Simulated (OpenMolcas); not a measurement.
# Multiconfigurational calculation, with input and output: Cr⁴⁺

System: Cr⁴⁺, among 6 point charges of −2 e at 1.92 Å, octahedron (Oh), whose field is part of the energies.
Method: state-averaged SS-CASPT2, IPEA shift 0.25, imaginary shift 0.1 hartree, closed shells 3s 3p correlated, active space 2 electrons in the shell 3d, basis ANO-RCC-VTZP, DKH2 scalar Hamiltonian, spin-orbit coupling by RASSI with atomic mean-field integrals (OpenMolcas).

**Input**
```
&GATEWAY
Coord
1

Cr 0.0 0.0 0.0
Basis=ANO-RCC-VTZP
Group=XYZ
NoMove
AngMom=0.0 0.0 0.0
AMFI
XField
3 Angstrom 0
1.920000 0.000000 0.000000 -2.000000
0.000000 1.920000 0.000000 -2.000000
0.000000 0.000000 1.920000 -2.000000
&SEWARD
&RASSCF
FileOrb=start.orb
Symmetry=1
Spin=3
nActEl=2 0 0
Inactive=3 6
Ras2=5 0
CIRoot=10 10 1
SDav=10
CIMx=300
Iter=120 100
PrWF=0.3
OrbListing=Nothing
MaxOrb=0
>>> COPY $Project.JobIph JOB001
&RASSCF
FileOrb=start.orb
Symmetry=1
Spin=1
nActEl=2 0 0
Inactive=3 6
Ras2=5 0
CIRoot=15 15 1
SDav=15
CIMx=300
Iter=120 100
PrWF=0.3
OrbListing=Nothing
MaxOrb=0
>>> COPY $Project.JobIph JOB002
&RASSI
NrOfJobIphs=2 10 15
1 2 3 4 5 6 7 8 9 10
1 2 3 4 5 6 7 8 9 10 11 12 13 14 15
IphNames
JOB001
JOB002
EJob
SpinOrbit
DIPRint=1.0
SOCoupling=1000.0
Subsets=2
Property=9
'ANGMOM' 1 'ANGMOM' 2 'ANGMOM' 3 'MLTPL  1' 1 'MLTPL  1' 2 'MLTPL  1' 3
'AMFI' 1 'AMFI' 2 'AMFI' 3
SOProperty=3
'ANGMOM' 1 'ANGMOM' 2 'ANGMOM' 3
>>> COPY JOB001 $Project.JobIph
&CASPT2
Multistate=10 1 2 3 4 5 6 7 8 9 10
NoMult
Frozen=2 3
IPEA=0.25
Imaginary=0.1
MaxIter=60
WThr=0.0 0.3 0.05
PrWF=0.5
NoMix
>>> COPY JOB002 $Project.JobIph
&CASPT2
Multistate=15 1 2 3 4 5 6 7 8 9 10 11 12 13 14 15
NoMult
Frozen=2 3
IPEA=0.25
Imaginary=0.1
MaxIter=60
WThr=0.0 0.3 0.05
PrWF=0.5
NoMix
```

The file start.orb holds starting orbitals from an earlier step. A driver script formed the levels outside the program, from RASSI's spin-orbit matrix and the CASPT2 energies (for multi-state variants, the effective Hamiltonian), averaged over the components of each term or state. The log and the time are those of the CASPT2 step.

Run as:
```bash
OMP_NUM_THREADS=1 MOLCAS_MEM=1689 MOLCAS_PROJECT=a pymolcas a.inp > a.log  # once for each step of the input, in one work folder
```

**Output (extracts)**
```
--- CASPT2 ---
Orbital specifications:
      -----------------------

      Symmetry species                           1   2
                                                ag  au
      Frozen orbitals                            2   3
      Inactive orbitals                          1   3
      Active orbitals                            5   0
      Secondary orbitals                        22  23
      Deleted orbitals                           0   0
      Number of basis functions                 30  29
Type of calculation                        SS-CASPT2
      Fock operator                              state-specific
      IPEA shift                                 0.25
      Real shift                                 0.00
      Imaginary shift                            0.10
      The input orbitals will be transformed to quasi-canonical
Reference energy:       -1059.2474107233
      E2 (Non-variational):      -0.2999807797
      Shift correction:          -0.0000620814
      E2 (Variational):          -0.3000428612
      Total energy:           -1059.5474535845
      Residual norm:              0.0000001470
      Reference weight:           0.96178
      Contributions to the CASPT2 correlation energy
      Active & Virtual Only:         -0.0056529361
      One Inactive Excited:          -0.1099034661
      Two Inactive Excited:          -0.1844243776
Reference energy:       -1059.2474107233
      E2 (Non-variational):      -0.2994987876
      Shift correction:          -0.0000615919
      E2 (Variational):          -0.2995603796
      Total energy:           -1059.5469711029
      Residual norm:              0.0000001197
      Reference weight:           0.96193
      Contributions to the CASPT2 correlation energy
      Active & Virtual Only:         -0.0056144056
      One Inactive Excited:          -0.1096450397
      Two Inactive Excited:          -0.1842393423
::    CASPT2 Root  1     Total energy:  -1059.54745358
::    CASPT2 Root  2     Total energy:  -1059.54697110
::    CASPT2 Root  3     Total energy:  -1059.54680749
::    CASPT2 Root  4     Total energy:  -1059.53328348
::    CASPT2 Root  5     Total energy:  -1059.53236833
::    CASPT2 Root  6     Total energy:  -1059.53360462
::    CASPT2 Root  7     Total energy:  -1059.51475028
::    CASPT2 Root  8     Total energy:  -1059.46490894
::    CASPT2 Root  9     Total energy:  -1059.46491989
::    CASPT2 Root 10     Total energy:  -1059.46466073
--- CASPT2 ---
Orbital specifications:
      -----------------------

      Symmetry species                           1   2
                                                ag  au
      Frozen orbitals                            2   3
      Inactive orbitals                          1   3
      Active orbitals                            5   0
      Secondary orbitals                        22  23
      Deleted orbitals                           0   0
      Number of basis functions                 30  29
Type of calculation                        SS-CASPT2
      Fock operator                              state-specific
      IPEA shift                                 0.25
      Real shift                                 0.00
      Imaginary shift                            0.10
      The input orbitals will be transformed to quasi-canonical
Reference energy:       -1059.1704405100
      E2 (Non-variational):      -0.3157952137
      Shift correction:          -0.0000742401
      E2 (Variational):          -0.3158694538
      Total energy:           -1059.4863099638
      Residual norm:              0.0000007766
      Reference weight:           0.95800
      Contributions to the CASPT2 correlation energy
      Active & Virtual Only:         -0.0137986163
      One Inactive Excited:          -0.1092818517
      Two Inactive Excited:          -0.1927147456
Reference energy:       -1059.1704405100
      E2 (Non-variational):      -0.3153132029
      Shift correction:          -0.0000738609
      E2 (Variational):          -0.3153870637
      Total energy:           -1059.4858275737
      Residual norm:              0.0000005141
      Reference weight:           0.95816
      Contributions to the CASPT2 correlation energy
      Active & Virtual Only:         -0.0137227361
      One Inactive Excited:          -0.1090558214
      Two Inactive Excited:          -0.1925346454
::    CASPT2 Root  1     Total energy:  -1059.48630996
::    CASPT2 Root  2     Total energy:  -1059.48582757
::    CASPT2 Root  3     Total energy:  -1059.48568980
::    CASPT2 Root  4     Total energy:  -1059.48051933
::    CASPT2 Root  5     Total energy:  -1059.48056600
::    CASPT2 Root  6     Total energy:  -1059.44404042
::    CASPT2 Root  7     Total energy:  -1059.44425565
::    CASPT2 Root  8     Total energy:  -1059.44435351
::    CASPT2 Root  9     Total energy:  -1059.43164147
::    CASPT2 Root 10     Total energy:  -1059.43205365
::    CASPT2 Root 11     Total energy:  -1059.43209547
::    CASPT2 Root 12     Total energy:  -1059.43597171
::    CASPT2 Root 13     Total energy:  -1059.42965809
::    CASPT2 Root 14     Total energy:  -1059.42974269
::    CASPT2 Root 15     Total energy:  -1059.30006112
```

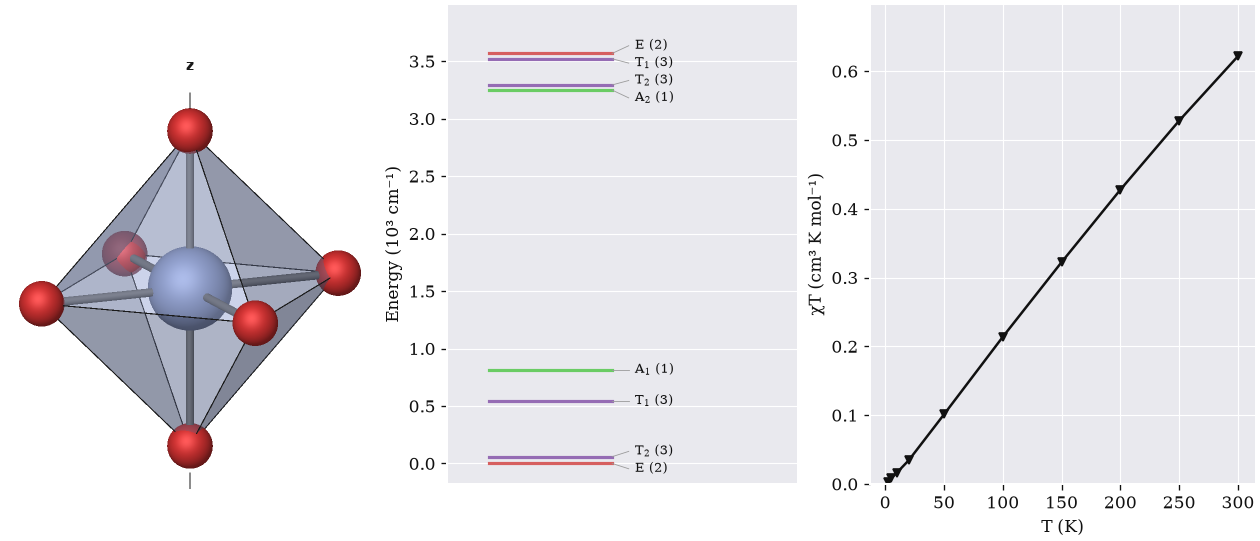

*Cr⁴⁺ (3d²) among 6 point charges of −2 e at 1.92 Å, arranged as: octahedron (Oh), with its levels and susceptibility. Labels give the representation in O, Td, D4 or D3 as the site allows (double group for half-integer spin) where it could be assigned and, in brackets, the degeneracy; spin-free states, where drawn, share the zero of the spin-orbit levels. Powder susceptibility by Van Vleck's formula.*

The ground level is E, doubly degenerate, 100 % from states of spin multiplicity 3. Its principal g values are all close to zero. The next level lies at 59 cm⁻¹ (T₂). χT is close to 0 cm³ K mol⁻¹ at 2 K and 0.622 at 300 K, an effective moment of 2.23 μB.

**Key numbers**

- outcome: converged; degenerate states are split by up to 271 cm⁻¹
- energy of the lowest spin-free term: −1059.54708 hartree
- energy of the lowest spin-orbit level: −1059.54862 hartree
- CASPT2 correlation energy: −0.2997 hartree
- largest spread among components of a term: 271.3 cm⁻¹
- lowest reference weight: 0.952
- hardware: 1 thread of Arm Neoverse V1, 24 GiB of memory available, shared host
- wall time: 3 s

**Remarks**

The components of ³T2, which symmetry makes degenerate, are split by 271 cm⁻¹ in CASPT2, and those of 5 more by over 50 cm⁻¹. This is an artefact; the levels of such states rest on averages and are uncertain by about as much. Limits: point charges lack covalency, field too small at true ligand charges.
